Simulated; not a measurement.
# MgO: what the fields show

Input file:

```
crystal:
  lattice:
    - [3.5600225006, 0.0, 0.0]
    - [-1.7800112503, 3.0830699236, 0.0]
    - [0.0, 0.0, 4.444688092]
  atoms:
    - { symbol: Mg, position: [0.6666666667, 0.3333333333, 0.75] }
    - { symbol: Mg, position: [0.3333333333, 0.6666666667, 0.25] }
    - { symbol: O, position: [0.6666666667, 0.3333333333, 0.25] }
    - { symbol: O, position: [0.3333333333, 0.6666666667, 0.75] }
basis:
  ecutwfc: 520.0
kpoints:
  mp_grid: { grid: [9, 9, 6] }
hamiltonian:
  xc: pbe
scf:
  occupations: { method: gaussian, width: 0.05 }
output:
  forces: true
  stress: true
  eigenvalues: true
  write_density: true
  write_potential: true
  elf: true
  volumetric_format: npy
```

Command:

```sh
dft run input.yaml --threads 1 --pin off --max-ram 2048MiB --backend cpu --events-out ev --progress --plain --runs-dir out
```

Below, planes, directions and counts refer to the conventional cell (a = 3.56 Å, b = 3.56 Å, c = 4.44 Å, α = 90.00°, β = 90.00°, γ = 120.00°).

Space group P6₃/mmc; a structure from a database of computed crystals, not necessarily the ambient phase; computed pressure about −7 GPa in this cell.

All numbers below come from an electronic-structure code, DFT PBE, scalar-relativistic, plane waves, PAW.

The density is the valence pseudo-density of a PAW calculation; it isn't the true density close to the nuclei.

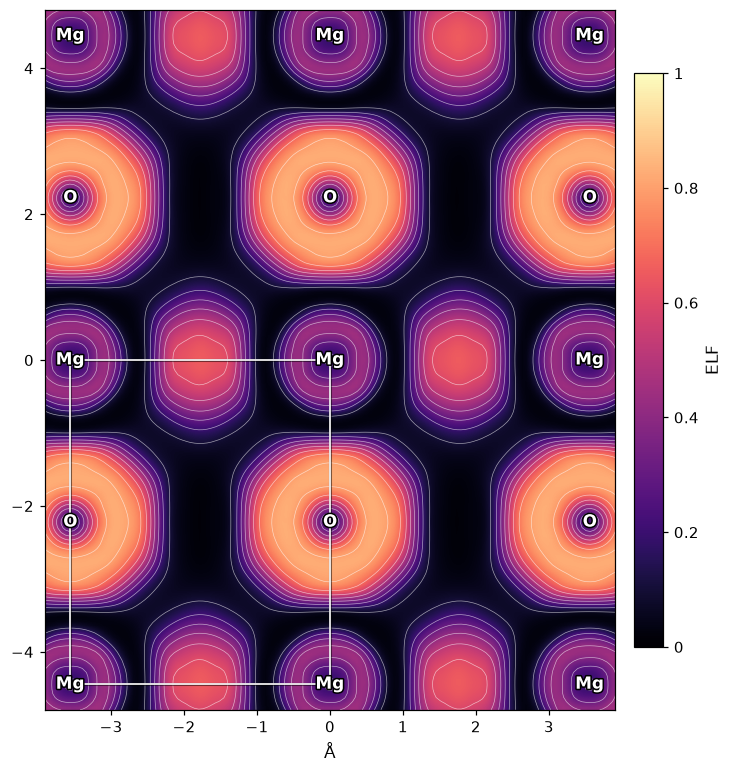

Figure 1. ELF on the (100) plane of the conventional cell.

Read the bonding off the picture.

Answer. The section cuts through Mg and O sites. Mg–O (2.22 Å): the ELF peaks at about 0.85 in the valence shell of O, 0.6 Å from its nucleus, and is about 0.35 at the midpoint; a closed-shell, largely ionic contact.

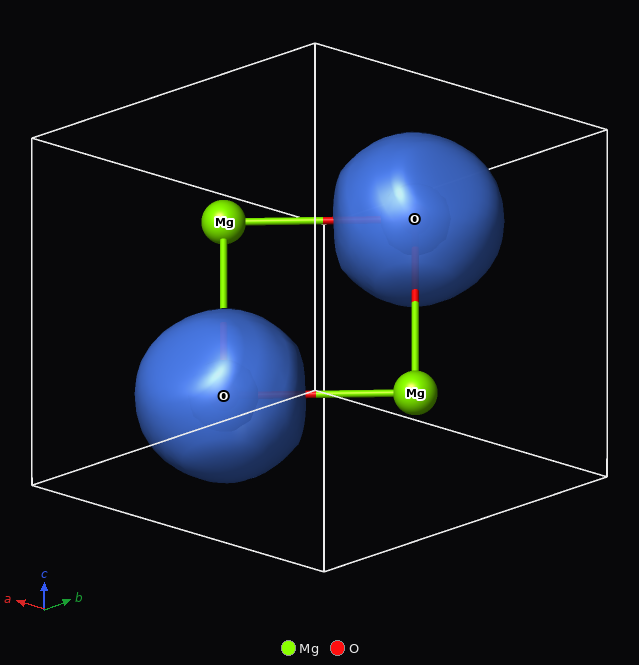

Figure 2. Isosurface of the ELF at 0.7 (blue), seen at an oblique angle. Only the valence region is drawn (cores and ρ < 0.01 e/Å³ removed). Sticks mark near contacts.

Where are the electrons localised?

Answer. The surface consists of two regions wrapped around O (the valence shell of each), counted in one cell of 4 atoms. Any copies at cell faces, edges or corners count once.


Mg–O (2.06 Å): the ELF peaks at about 0.85 in the valence shell of O, 0.7 Å from its nucleus, and is about 0.35 at the midpoint (a largely ionic contact).

Does the calculation make it a metal, or give it a gap?

Answer. It is gapped, with a Kohn–Sham gap of 2.9 eV on the k-point mesh, an upper bound to the gap of this method.

Run time: the PBE single point behind this (4 atoms in its input) took 3.9 s of wall time on one thread of Arm Neoverse V2, with a peak memory of 0.33 GiB. The host was shared, and the program was a development build.
